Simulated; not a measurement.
# C2H5AlO: one molecule under many settings

Aim: run C2H5AlO under a spread of inputs, and see what each costs and gives.

Program: an electronic-structure code, Gaussian basis. Level of theory: the settings change from run to run. These are calculated values, not measurements.

### 1 The molecule

An earlier PBE0-D4 in a triple-zeta def2 set relaxation fixed the geometry.

SMILES `[CH2]1O[CH2][AlH]1`, 9 atoms, charge 0, spin multiplicity 1.

Atoms are counted from 1 here; the program's logs count them from 0.

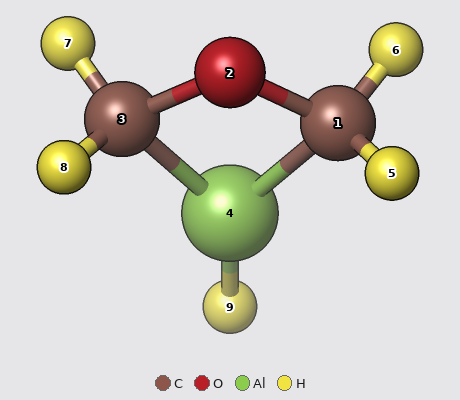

The structure; carbon brown, oxygen red, aluminium green, hydrogen yellow; atoms are numbered from 1 in the order of the file.

### 2 r2SCAN/cc-pVDZ

Set apart from the defaults: charge -1, multiplicity 2, a point charge of 1.00 e beside it, D3(BJ) with three-body dispersion.

The input, in.yaml:

```yaml
crystal:
  periodic: [false, false, false]
  atoms:
    - {symbol: C, position_ang: [-0.300068, 0.980332, -0.667378]}
    - {symbol: O, position_ang: [0.806884, 0.073503, -0.848179]}
    - {symbol: C, position_ang: [0.781801, -0.945212, 0.172586]}
    - {symbol: Al, position_ang: [-0.832455, -0.088194, 0.892605]}
    - {symbol: H, position_ang: [-0.934958, 0.986080, -1.561721]}
    - {symbol: H, position_ang: [0.068139, 2.003266, -0.522400]}
    - {symbol: H, position_ang: [1.711744, -0.922079, 0.753668]}
    - {symbol: H, position_ang: [0.708439, -1.938944, -0.285767]}
    - {symbol: H, position_ang: [-1.921025, -0.195154, 2.049487]}
basis:
  gaussian: {orbitals: cc-pVDZ, point_charges: [{charge: 1.00, position_ang: [5.089, 0.908, -0.398]}]}
total_charge: -1
magnetization: {spin_polarized: true, initial_magnetization: 1}
hamiltonian: {xc: {name: r2SCAN}, dispersion: d3bjatm}
output: {forces: true}
```

The run is started by

```console
$ dft run in.yaml --threads 2 --pin off --events-out ev --progress --plain --max-ram 4352MiB
```

Output, cut to the lines that bear on the results:

```text
Functional definition: r2SCAN
  name "r2SCAN"
  cite "Furness, Kaplan, Ning, Perdew & Sun, J. Phys. Chem. Lett. 11, 8208 (2020) doi:10.1021/acs.jpclett.0c02405"
  cite "Furness, Kaplan, Ning, Perdew & Sun, J. Phys. Chem. Lett. 11, 9248 (2020) doi:10.1021/acs.jpclett.0c03077"
  parent r2scan
[...]
1038 factors; their error is unknown
[...]
mean field -10796.94198779 eV, -396.7802996212 hartree, gradient 8.0e-5 eV, S^2 0.760566; 0 other end points of the search recorded, 0 dependent functions left out
[...]
reference -10796.94200266 eV, -396.7803001678 hartree; 20, 19 occupied and 65, 66 virtual orbitals, 1038 factors
Total energy: -10796.98200615 eV, -396.7817702687 hartree
Atom 0 at    -0.300068     0.980332    -0.667378 Å, force    -0.291023     0.221907    -0.095122 eV/Å
Atom 1 at     0.806884     0.073503    -0.848179 Å, force     1.056618     0.045710    -0.753440 eV/Å
Atom 2 at     0.781801    -0.945212     0.172586 Å, force    -0.048367    -0.244537    -0.100608 eV/Å
Atom 3 at    -0.832455    -0.088194     0.892605 Å, force    -0.960529     0.087843     1.287725 eV/Å
Atom 4 at    -0.934958     0.986080    -1.561721 Å, force    -0.112338     0.005126    -0.448166 eV/Å
Atom 5 at     0.068139     2.003266    -0.522400 Å, force     0.247989     0.464279    -0.051749 eV/Å
Atom 6 at     1.711744    -0.922079     0.753668 Å, force     0.683914    -0.013070     0.255040 eV/Å
Atom 7 at     0.708439    -1.938944    -0.285767 Å, force     0.111464    -0.400932    -0.287275 eV/Å
Atom 8 at    -1.921025    -0.195154     2.049487 Å, force    -0.180703    -0.065186     0.158414 eV/Å
Dipole moment:     0.167354    -0.006654    -0.473900 e Å
```

Wall time 5.5 s (2 threads of Arm Neoverse V1, shared host).

Largest force 1.609 eV/Å, ⟨S²⟩ 0.761.

### 3 rPW86-PBE/def2-SVP

This run has atoms shaken by 0.15 Å, rVV10 dispersion, high accuracy.

The input, in.yaml:

```yaml
crystal:
  periodic: [false, false, false]
  atoms:
    - {symbol: C, position_ang: [-0.317164, 0.896118, -0.731271]}
    - {symbol: O, position_ang: [0.824360, -0.124781, -0.847005]}
    - {symbol: C, position_ang: [0.813845, -1.048942, -0.045126]}
    - {symbol: Al, position_ang: [-0.454423, -0.225992, 0.896461]}
    - {symbol: H, position_ang: [-0.882403, 1.123347, -1.828393]}
    - {symbol: H, position_ang: [0.137182, 1.650237, -0.535037]}
    - {symbol: H, position_ang: [1.336400, -0.897573, 0.782782]}
    - {symbol: H, position_ang: [0.563783, -1.864685, -0.580638]}
    - {symbol: H, position_ang: [-2.026291, -0.142264, 1.836647]}
basis:
  gaussian: {orbitals: def2-SVP}
hamiltonian: {xc: {name: rPW86-PBE}, dispersion: rvv10}
accuracy: high
```

The command is unchanged.

Output, cut to the lines that bear on the results:

```text
Functional definition: rPW86-PBE+rVV10
  name "rPW86-PBE+rVV10"
  cite "Murray, Lee & Langreth, J. Chem. Theory Comput. 5, 2754 (2009) doi:10.1021/ct900365q"
  cite "Perdew, Burke & Ernzerhof, Phys. Rev. Lett. 77, 3865 (1996) doi:10.1103/PhysRevLett.77.3865"
  cite "Vydrov & Van Voorhis, J. Chem. Phys. 133, 244103 (2010) doi:10.1063/1.3521275"
  cite "Sabatini, Gorni & de Gironcoli, Phys. Rev. B 87, 041108(R) (2013) doi:10.1103/PhysRevB.87.041108"
  parent "pbe"
[...]
1988 factors; integrals over basis functions are off by at most 3.4e-9 eV
[...]
mean field -10799.13949469 eV, -396.8610565102 hartree, gradient 5.4e-8 eV, S^2 0.000000; 0 other end points of the search recorded, 0 dependent functions left out
reference -10799.13950795 eV, -396.8610569976 hartree; 19, 19 occupied and 66, 66 virtual orbitals, 1988 factors
Total energy: -10799.13950795 eV, -396.8610569976 hartree
```

Run time: 27 s. Hardware: 2 threads of Arm Neoverse V1, shared host.

### 4 RPBE/def2-TZVPP

Options: atoms shaken by 0.03 Å.

The input, in.yaml:

```yaml
crystal:
  periodic: [false, false, false]
  atoms:
    - {symbol: C, position_ang: [-0.269600, 0.984812, -0.650643]}
    - {symbol: O, position_ang: [0.826469, 0.065537, -0.918938]}
    - {symbol: C, position_ang: [0.765073, -0.926557, 0.176819]}
    - {symbol: Al, position_ang: [-0.878950, -0.128698, 0.915385]}
    - {symbol: H, position_ang: [-0.969229, 1.031053, -1.591051]}
    - {symbol: H, position_ang: [0.076149, 2.027973, -0.560422]}
    - {symbol: H, position_ang: [1.736320, -0.926000, 0.760816]}
    - {symbol: H, position_ang: [0.710365, -1.892749, -0.242062]}
    - {symbol: H, position_ang: [-1.937564, -0.180493, 2.023241]}
basis:
  gaussian: {orbitals: def2-TZVPP}
hamiltonian: {xc: {name: RPBE}}
```

Same command.

Output:

```text
Functional definition: RPBE
  name "RPBE"
  cite "Hammer, Hansen & Nørskov, Phys. Rev. B 59, 7413 (1999) doi:10.1103/PhysRevB.59.7413"
  cite "Perdew, Burke & Ernzerhof, Phys. Rev. Lett. 77, 3865 (1996) doi:10.1103/PhysRevLett.77.3865"
  parameter kappa = 0.804
  parameter beta = 0.06672455060314922
  exchange = rpbe_x(kappa = kappa, mu = beta*pi^2/3)
  correlation = pbe_c(beta = beta)
1075 factors; their error is unknown
mean field evaluation 1: about -10786.7462 eV, gradient 6.9e1 eV
mean field evaluation 2: about -10668.7772 eV, gradient 1.9e2 eV
mean field evaluation 4: about -10798.3555 eV, gradient 1.4e1 eV
mean field evaluation 8: about -10798.7874 eV, gradient 1.2e-1 eV
mean field evaluation 16: about -10798.7671 eV, gradient 1.8e-4 eV
mean field -10798.76711947 eV, -396.8473719733 hartree, gradient 7.7e-5 eV, S^2 0.000000; 0 other end points of the search recorded, 0 dependent functions left out
reference -10798.76716679 eV, -396.8473737123 hartree; 19, 19 occupied and 186, 186 virtual orbitals, 1075 factors
Total energy: -10798.76716679 eV, -396.8473737123 hartree
```

It took 2.4 s on 2 threads of Arm Neoverse V1, shared host.

### 5 BLYP/ANO-RCC-VTZP

Set apart from the defaults: atoms shaken by 0.08 Å.

The input, in.yaml:

```yaml
crystal:
  periodic: [false, false, false]
  atoms:
    - {symbol: C, position_ang: [-0.271340, 1.034386, -0.645333]}
    - {symbol: O, position_ang: [0.864069, 0.034032, -0.951676]}
    - {symbol: C, position_ang: [0.774363, -0.847073, 0.246957]}
    - {symbol: Al, position_ang: [-0.835580, -0.060383, 0.899433]}
    - {symbol: H, position_ang: [-0.980326, 0.815223, -1.627481]}
    - {symbol: H, position_ang: [-0.102586, 2.079201, -0.442582]}
    - {symbol: H, position_ang: [1.546569, -0.936425, 0.687930]}
    - {symbol: H, position_ang: [0.652572, -1.913302, -0.270489]}
    - {symbol: H, position_ang: [-1.981996, -0.338797, 2.144206]}
basis:
  gaussian: {orbitals: ANO-RCC-VTZP}
hamiltonian: {xc: {name: BLYP}}
output: {forces: true}
```

Same command.

Output, cut to the lines that bear on the results:

```text
Functional definition: BLYP
  name "BLYP"
  cite "Becke, Phys. Rev. A 38, 3098 (1988) doi:10.1103/PhysRevA.38.3098"
  cite "Lee, Yang & Parr, Phys. Rev. B 37, 785 (1988) doi:10.1103/PhysRevB.37.785"
[...]
1288 factors; their error is unknown
[...]
mean field -10810.93709452 eV, -397.2946103074 hartree, gradient 1.2e-5 eV, S^2 0.000000; 0 other end points of the search recorded, 0 dependent functions left out
[...]
reference -10810.93754551 eV, -397.2946268807 hartree; 19, 19 occupied and 175, 175 virtual orbitals, 1288 factors
Total energy: -10810.93754551 eV, -397.2946268807 hartree
Relativity: scalar
Atom 0 at    -0.271340     1.034386    -0.645333 Å, force    -2.200106    -2.219567    -2.976684 eV/Å
Atom 1 at     0.864069     0.034032    -0.951676 Å, force    -0.805506     1.901026     1.851153 eV/Å
Atom 2 at     0.774363    -0.847073     0.246957 Å, force    -8.958418    -2.389254    -7.450676 eV/Å
Atom 3 at    -0.835580    -0.060383     0.899433 Å, force    -1.227640    -0.041205     1.011481 eV/Å
Atom 4 at    -0.980326     0.815223    -1.627481 Å, force     1.265527     1.276464     2.166226 eV/Å
Atom 5 at    -0.102586     2.079201    -0.442582 Å, force     0.858068     0.569919    -0.607117 eV/Å
Atom 6 at     1.546569    -0.936425     0.687930 Å, force    10.407278    -0.689364     5.772593 eV/Å
Atom 7 at     0.652572    -1.913302    -0.270489 Å, force    -0.094407     1.311948     1.153034 eV/Å
Atom 8 at    -1.981996    -0.338797     2.144206 Å, force     0.755205     0.280033    -0.920011 eV/Å
Dipole moment:    -0.259178     0.039098     0.335190 e Å
```

It took 7.5 s on 2 threads of Arm Neoverse V1, shared host.

Largest force 11.921 eV/Å, dipole 2.04 D.

### 6 BLYP/def2-TZVPD

Set apart from the defaults: unrestricted orbitals, atoms shaken by 0.08 Å, high accuracy.

The input, in.yaml:

```yaml
crystal:
  periodic: [false, false, false]
  atoms:
    - {symbol: C, position_ang: [-0.278333, 0.962006, -0.706885]}
    - {symbol: O, position_ang: [0.925973, -0.022227, -0.873720]}
    - {symbol: C, position_ang: [0.762518, -0.931717, 0.192289]}
    - {symbol: Al, position_ang: [-0.846852, -0.066449, 0.844688]}
    - {symbol: H, position_ang: [-0.845653, 0.918829, -1.390092]}
    - {symbol: H, position_ang: [0.064837, 1.922265, -0.390977]}
    - {symbol: H, position_ang: [1.678697, -0.859380, 0.792992]}
    - {symbol: H, position_ang: [0.743549, -1.828724, -0.321332]}
    - {symbol: H, position_ang: [-2.084604, -0.178313, 2.153249]}
basis:
  gaussian: {orbitals: def2-TZVPD}
magnetization: {spin_polarized: true, initial_magnetization: 0}
hamiltonian: {xc: {name: BLYP}}
accuracy: high
```

Launched as before.

Output:

```text
Functional definition: BLYP
  name "BLYP"
  cite "Becke, Phys. Rev. A 38, 3098 (1988) doi:10.1103/PhysRevA.38.3098"
  cite "Lee, Yang & Parr, Phys. Rev. B 37, 785 (1988) doi:10.1103/PhysRevB.37.785"
  parameter beta = 0.0042
  parameter a = 0.04918
  parameter b = 0.132
  parameter c = 0.2533
  parameter d = 0.349
  exchange = b88_x(beta = beta)
  correlation = lyp_c(a = a, b = b, c = c, d = d)
3368 factors; integrals over basis functions are off by at most 3.7e-9 eV
mean field evaluation 1: about -10780.5813 eV, gradient 5.7e1 eV
mean field evaluation 2: about -10643.1552 eV, gradient 1.5e2 eV
mean field evaluation 4: about -10795.7765 eV, gradient 1.3e1 eV
mean field evaluation 8: about -10796.4196 eV, gradient 1.9e-1 eV
mean field evaluation 16: about -10796.4180 eV, gradient 8.7e-5 eV
mean field -10796.41803661 eV, -396.7610447703 hartree, gradient 6.6e-8 eV, S^2 0.000000; 0 other end points of the search recorded, 0 dependent functions left out
reference -10796.41809703 eV, -396.7610469907 hartree; 19, 19 occupied and 183, 183 virtual orbitals, 3368 factors
Total energy: -10796.41809703 eV, -396.7610469907 hartree
```

Run time: 21 s. Hardware: 2 threads of Arm Neoverse V1, shared host; peak memory 1.1 GiB.

⟨S²⟩ 0.000.

[end of part 1 of 2]
